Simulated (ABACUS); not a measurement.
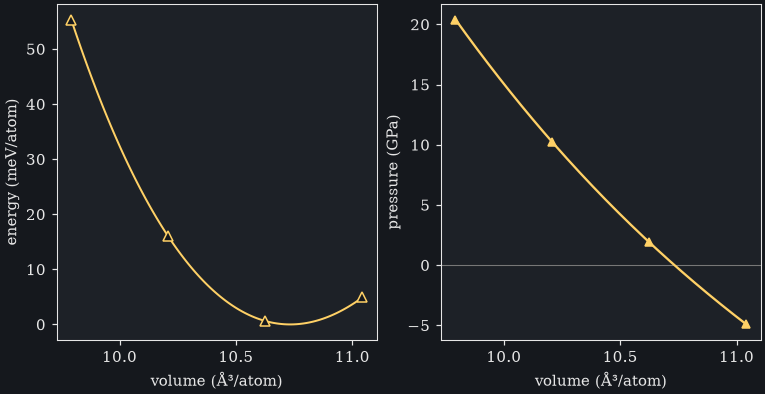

The picture above shows the energy and pressure against volume for AlN, space group F-43m (No. 216).

Cell as given: a = 3.089 Å, b = 3.089 Å, c = 3.089 Å, α = 60.00°, β = 60.00°, γ = 60.00°; 2 atoms.

Calculation (ABACUS 3.10.1): DFT in plane waves or numerical atomic orbitals with pseudopotentials, no spin polarisation; energies at scaled volumes of the given cell, shape and fractions fixed, counted from the fit's minimum, third-order Birch-Murnaghan fit. Level: PBE.

k mesh 9×9×9; occupations Fermi–Dirac; smearing width 0.05 eV; potentials PseudoDojo NC SR 0.4.1 PBE standard; wave cutoff 1361 eV; density cutoff 5442 eV; program settings basis DZP.

Tabulate the plotted points.

```tsv
volume (Å³/atom)	energy (meV/atom)	pressure (GPa)
9.79	55.32	20.40
10.21	15.97	10.20
10.63	0.62	1.88
11.04	4.88	-4.93
```

Note: home made orbitals.

Cost: 5 timed runs behind this (PBE equation of state; inputs of 2 atoms) took 3.4 to 15 s of wall time each (median 3.7 s), on 4 MPI ranks of AMD EPYC 9R14 (Zen 4). Launch command: `OMP_NUM_THREADS=1 mpirun -np 4 abacus > log`. The hosts were shared, so the times are rough.
